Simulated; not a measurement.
# C₂H₂Br₂Cl₂: a spread of methods and bases

How do the results and run time of C₂H₂Br₂Cl₂ respond when the settings are drawn wide?

Method: the settings change from run to run; program: unnamed code, Gaussian basis.

### Step 1. The geometry

The geometry comes from an earlier relaxation with PBE0-D4 in a triple-zeta def2 set; it is a stationary point, not always the lowest conformer.

SMILES `Cl[C@H](Br)[C@H](Cl)Br`, 8 atoms, charge 0, spin multiplicity 1.

Atoms are counted from 1 here; the program's logs count them from 0.

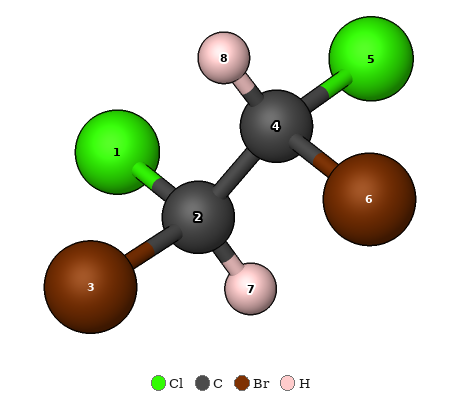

The geometry (chlorine green, carbon dark grey, bromine brown, hydrogen pink); atoms are numbered from 1 in the order of the file.

### Step 2. CAM-B3LYP/aug-cc-pVTZ

Options: D4 dispersion.

The input, in.yaml:

```yaml
crystal:
  periodic: [false, false, false]
  atoms:
    - {symbol: Cl, position_ang: [-1.906000, -0.842590, -0.629099]}
    - {symbol: C, position_ang: [-0.405507, 0.082267, -0.639509]}
    - {symbol: Br, position_ang: [0.696488, -0.490532, -2.126403]}
    - {symbol: C, position_ang: [0.341249, -0.094014, 0.674458]}
    - {symbol: Cl, position_ang: [-0.679013, 0.370124, 2.034823]}
    - {symbol: Br, position_ang: [1.956650, 0.975443, 0.683646]}
    - {symbol: H, position_ang: [-0.650298, 1.127201, -0.812289]}
    - {symbol: H, position_ang: [0.646451, -1.127908, 0.814384]}
basis:
  gaussian: {orbitals: aug-cc-pVTZ}
hamiltonian: {xc: {name: CAM-B3LYP}, dispersion: d4}
```

Command:

```bash
dft run in.yaml --threads 2 --pin off --events-out ev --progress --plain --max-ram 22528MiB --backend cuda --devices 0, --max-vram 18GiB
```

The program printed:

```text
Functional definition: CAM-B3LYP
  name "CAM-B3LYP"
  cite "Yanai, Tew & Handy, Chem. Phys. Lett. 393, 51 (2004) doi:10.1016/j.cplett.2004.06.011"
  cite "Iikura, Tsuneda, Yanai & Hirao, J. Chem. Phys. 115, 3540 (2001) doi:10.1063/1.1383587"
  cite "Becke, Phys. Rev. A 38, 3098 (1988) doi:10.1103/PhysRevA.38.3098"
  cite "Lee, Yang & Parr, Phys. Rev. B 37, 785 (1988) doi:10.1103/PhysRevB.37.785"
  cite "Vosko, Wilk & Nusair, Can. J. Phys. 58, 1200 (1980) doi:10.1139/p80-159"
  parameter alpha = 0.19
  parameter beta = 0.46
  parameter omega = 0.33/bohr
  parameter ac = 0.81
  # Exact exchange under (alpha + beta erf(omega r))/r, Becke's under what is left of 1/r.
  exchange = (1 - alpha - beta)*b88_x + beta*b88_x_sr(omega) + alpha*exact_x + beta*exact_x_lr(omega)
  correlation = (1 - ac)*vwn5_c + ac*lyp_c
2170 factors; their error is unknown
541 factors; integrals over basis functions are off by at most 2.5e-5 eV
mean field evaluation 1: about -167253.4287 eV, gradient 2.5e1 eV
mean field evaluation 2: about -167253.1479 eV, gradient 2.7e1 eV
mean field evaluation 4: about -167254.7472 eV, gradient 8.4e-1 eV
mean field evaluation 8: about -167255.0643 eV, gradient 3.9e-1 eV
mean field evaluation 16: about -167255.0644 eV, gradient 7.9e-5 eV
mean field -167255.06444185 eV, -6146.5102486834 hartree, gradient 7.9e-5 eV, S^2 0.000000; 0 other end points of the search recorded, 0 dependent functions left out
reference -167255.06459165 eV, -6146.5102541886 hartree; 59, 59 occupied and 297, 297 virtual orbitals, 2170 factors
Total energy: -167255.37460371 eV, -6146.5216469217 hartree
```

Wall time 3.3 s (1 × H100 (card shared with other runs) with 2 threads of AMD EPYC 7R13, shared host); peak host memory 0.97 GiB.

### Step 3. RPA/def2-mTZVPP

This run has correlated electrons set to outside_noble_gas.

Edit in.yaml of step 2 so:

```diff
@@ -12,3 +12,4 @@
 basis:
-  gaussian: {orbitals: aug-cc-pVTZ}
-hamiltonian: {xc: {name: CAM-B3LYP}, dispersion: d4}
+  gaussian: {orbitals: def2-mTZVPP}
+hamiltonian: {xc: {name: r2SCAN}}
+correlation: {method: rpa, electrons: outside_noble_gas}
```

Command:

```bash
dft run in.yaml --threads 2 --pin off --events-out ev --progress --plain --max-ram 22528MiB --backend cpu
```

The program printed:

```text
Functional definition: r2SCAN
  name "r2SCAN"
  cite "Furness, Kaplan, Ning, Perdew & Sun, J. Phys. Chem. Lett. 11, 8208 (2020) doi:10.1021/acs.jpclett.0c02405"
  cite "Furness, Kaplan, Ning, Perdew & Sun, J. Phys. Chem. Lett. 11, 9248 (2020) doi:10.1021/acs.jpclett.0c03077"
  parent r2scan
  parameter k0 = 0.174
  parameter k1 = 0.065
  parameter a1 = 4.9479
  exchange = r2scan_x(k0 = k0, k1 = k1, a1 = a1)
  correlation = r2scan_c
1569 factors; integrals over basis functions are off by at most 7.9e-4 eV
mean field evaluation 1: about -167237.7818 eV, gradient 4.2e1 eV
mean field evaluation 2: about -167237.7811 eV, gradient 4.2e1 eV
mean field evaluation 4: about -167241.5085 eV, gradient 8.4e0 eV
mean field evaluation 8: about -167241.6778 eV, gradient 5.2e-1 eV
mean field evaluation 16: about -167241.6785 eV, gradient 6.9e-5 eV
mean field -167241.67850728 eV, -6146.0183246612 hartree, gradient 2.7e-6 eV, S^2 0.000000; 0 other end points of the search recorded, 0 dependent functions left out
40 core orbitals not correlated: weight in the atoms' cores, before any rotation towards them, 1.000 or more for the frozen orbitals, at most 0.000 for the correlated occupied ones
reference -167096.65319626 eV, -6140.6887427831 hartree; 19, 19 occupied and 115, 115 virtual orbitals, 1569 factors
Total energy: -167132.58378230 eV, -6142.0091674653 hartree
```

Wall time 11 s (2 threads of AMD EPYC 7R13, shared host); peak memory 0.49 GiB.

### Step 4. B2PLYP/6-31G*

Options: charge +1, multiplicity 2, atoms shaken by 0.15 Å, a point charge of 1.00 e beside it, high accuracy.

The input, in.yaml:

```yaml
crystal:
  periodic: [false, false, false]
  atoms:
    - {symbol: Cl, position_ang: [-1.664806, -0.574610, -0.359476]}
    - {symbol: C, position_ang: [-0.728559, 0.262696, -0.666788]}
    - {symbol: Br, position_ang: [0.673641, -0.612649, -2.028733]}
    - {symbol: C, position_ang: [0.293488, -0.044342, 0.906830]}
    - {symbol: Cl, position_ang: [-0.623646, 0.582331, 2.162941]}
    - {symbol: Br, position_ang: [1.776031, 0.964975, 0.606802]}
    - {symbol: H, position_ang: [-0.585803, 1.098217, -0.888564]}
    - {symbol: H, position_ang: [0.650478, -1.443943, 0.710569]}
basis:
  gaussian: {orbitals: "6-31G*", point_charges: [{charge: 1.00, position_ang: [5.116, 0.097, -0.787]}]}
total_charge: 1
magnetization: {spin_polarized: true, initial_magnetization: 1}
hamiltonian: {xc: {name: B2PLYP}}
accuracy: high
```

The command is unchanged.

The program printed:

```text
Functional definition: B2PLYP
  name "B2PLYP"
  cite "Grimme, J. Chem. Phys. 124, 034108 (2006) doi:10.1063/1.2148954"
  cite "Becke, Phys. Rev. A 38, 3098 (1988) doi:10.1103/PhysRevA.38.3098"
  cite "Lee, Yang & Parr, Phys. Rev. B 37, 785 (1988) doi:10.1103/PhysRevB.37.785"
  parameter a = 0.53
  parameter c = 0.27
  exchange = (1 - a)*b88_x + a*exact_x
  correlation = (1 - c)*lyp_c + c*(mp2_os + mp2_ss)
2872 factors; integrals over basis functions are off by at most 2.0e-8 eV
mean field evaluation 1: about -167161.5844 eV, gradient 2.0e1 eV
mean field evaluation 2: about -167161.6848 eV, gradient 2.0e1 eV
mean field evaluation 4: about -167163.9937 eV, gradient 1.9e0 eV
mean field evaluation 8: about -167164.0278 eV, gradient 3.7e-1 eV
mean field evaluation 16: about -167164.0316 eV, gradient 1.2e-2 eV
mean field evaluation 32: about -167164.0316 eV, gradient 9.2e-6 eV
mean field -167164.03157778 eV, -6143.1648526333 hartree, gradient 3.3e-8 eV, S^2 0.758019; 2 other end points of the search recorded, 0 dependent functions left out
30 core orbitals not correlated: weight in the atoms' cores, before any rotation towards them, 1.000 or more for the frozen orbitals, at most 0.000 for the correlated occupied ones
reference -167164.03160313 eV, -6143.1648535649 hartree; 29, 28 occupied and 83, 84 virtual orbitals, 2872 factors
second order -35.45366363 eV of doubles, -0.00000000 eV of singles
Total energy: -167173.60409231 eV, -6143.5166360538 hartree
```

It took 33 s on 2 threads of AMD EPYC 7R13, shared host; peak memory 1.4 GiB.

⟨S²⟩ 0.758.

### Step 5. B3LYP5/cc-pVDZ

Options: density fitting with def2-universal-jkfit.

The input, in.yaml:

```yaml
crystal:
  periodic: [false, false, false]
  atoms:
    - {symbol: Cl, position_ang: [-1.906000, -0.842590, -0.629099]}
    - {symbol: C, position_ang: [-0.405507, 0.082267, -0.639509]}
    - {symbol: Br, position_ang: [0.696488, -0.490532, -2.126403]}
    - {symbol: C, position_ang: [0.341249, -0.094014, 0.674458]}
    - {symbol: Cl, position_ang: [-0.679013, 0.370124, 2.034823]}
    - {symbol: Br, position_ang: [1.956650, 0.975443, 0.683646]}
    - {symbol: H, position_ang: [-0.650298, 1.127201, -0.812289]}
    - {symbol: H, position_ang: [0.646451, -1.127908, 0.814384]}
basis:
  gaussian: {orbitals: cc-pVDZ, fitting: {mean_field: def2-universal-jkfit}}
hamiltonian: {xc: {name: B3LYP5}}
```

The command is unchanged.

The program printed:

```text
Functional definition: B3LYP5
  name "B3LYP5"
  cite "Stephens, Devlin, Chabalowski & Frisch, J. Phys. Chem. 98, 11623 (1994) doi:10.1021/j100096a001"
  cite "Becke, Phys. Rev. A 38, 3098 (1988) doi:10.1103/PhysRevA.38.3098"
  cite "Lee, Yang & Parr, Phys. Rev. B 37, 785 (1988) doi:10.1103/PhysRevB.37.785"
  cite "Vosko, Wilk & Nusair, Can. J. Phys. 58, 1200 (1980) doi:10.1139/p80-159"
  parameter a0 = 0.2
  parameter ax = 0.72
  parameter ac = 0.81
  exchange = (1 - a0 - ax)*slater_x + ax*b88_x + a0*exact_x
  correlation = (1 - ac)*vwn5_c + ac*lyp_c
974 factors; integrals over basis functions are off by at most 2.2e-1 eV
mean field evaluation 1: about -167231.3353 eV, gradient 2.3e1 eV
mean field evaluation 2: about -167229.6032 eV, gradient 3.5e1 eV
mean field evaluation 4: about -167232.6106 eV, gradient 6.5e-1 eV
mean field evaluation 8: about -167232.6143 eV, gradient 8.2e-3 eV
mean field -167232.61426976 eV, -6145.6852200765 hartree, gradient 4.9e-5 eV, S^2 0.000000; 0 other end points of the search recorded, 0 dependent functions left out
reference -167232.61452252 eV, -6145.6852293653 hartree; 59, 59 occupied and 69, 69 virtual orbitals, 974 factors
Total energy: -167232.61452252 eV, -6145.6852293653 hartree
```

Wall time 3 s (2 threads of AMD EPYC 7R13, shared host); peak memory 0.41 GiB.

### Step 6. HF/def2-TZVPP

This run has charge -1, multiplicity 2, restricted open-shell orbitals.

Edit in.yaml of step 5 so:

```diff
@@ -12,3 +12,6 @@
 basis:
-  gaussian: {orbitals: cc-pVDZ, fitting: {mean_field: def2-universal-jkfit}}
-hamiltonian: {xc: {name: B3LYP5}}
+  gaussian: {orbitals: def2-TZVPP}
+total_charge: -1
+magnetization: {spin_polarized: false, initial_magnetization: 1}
+hamiltonian: {xc: {name: HF}}
+output: {forces: true}
```

Launched as before.

The program printed:

```text
Functional definition: HF
  name "HF"
  cite "Fock, Z. Phys. 61, 126 (1930) doi:10.1007/BF01340294"
  parent pbe
  exchange = exact_x
  correlation = 0
2224 factors; their error is unknown
mean field evaluation 1: about -167089.4017 eV, gradient 2.9e1 eV
mean field evaluation 2: about -167090.6157 eV, gradient 2.6e1 eV
mean field evaluation 4: about -167092.2738 eV, gradient 1.2e0 eV
mean field evaluation 8: about -167092.2851 eV, gradient 5.5e-2 eV
mean field evaluation 16: about -167096.1840 eV, gradient 2.5e-2 eV
mean field evaluation 32: about -166916.4999 eV, gradient 4.3e2 eV
mean field evaluation 64: about -167096.1583 eV, gradient 3.3e0 eV
mean field evaluation 96: about -167095.3654 eV, gradient 2.1e0 eV
mean field evaluation 128: about -167094.4931 eV, gradient 6.3e0 eV
mean field evaluation 160: about -167096.1840 eV, gradient 1.8e-3 eV
mean field -167096.73365930 eV, -6140.6916997453 hartree, gradient 2.4e-5 eV, S^2 0.750000; 5 other end points of the search recorded, 0 dependent functions left out
the calculation of the forces begins
reference -167096.73365930 eV, -6140.6916997453 hartree; 60, 59 occupied and 210, 211 virtual orbitals, 2224 factors
Total energy: -167096.73365930 eV, -6140.6916997453 hartree
Atom 0 at    -1.906000    -0.842590    -0.629099 Å, force    -1.100403    -0.412568    -0.670458 eV/Å
Atom 1 at    -0.405507     0.082267    -0.639509 Å, force     0.369743     0.298920     1.392739 eV/Å
Atom 2 at     0.696488    -0.490532    -2.126403 Å, force    -0.013626    -0.134922    -0.376393 eV/Å
Atom 3 at     0.341249    -0.094014     0.674458 Å, force    -4.785884    -3.992850    -1.112664 eV/Å
Atom 4 at    -0.679013     0.370124     2.034823 Å, force    -0.815331     0.099779     0.685677 eV/Å
Atom 5 at     1.956650     0.975443     0.683646 Å, force     6.624938     4.313960     0.111590 eV/Å
Atom 6 at    -0.650298     1.127201    -0.812289 Å, force     0.073954    -0.452118     0.019458 eV/Å
Atom 7 at     0.646451    -1.127908     0.814384 Å, force    -0.353391     0.279799    -0.049948 eV/Å
Dipole moment:    -0.526956    -0.413752    -0.701903 e Å
```

It took 1.7 min on 2 threads of AMD EPYC 7R13, shared host; peak memory 1.6 GiB.

Largest force 7.906 eV/Å.

(Continued in part 2 of 2.)
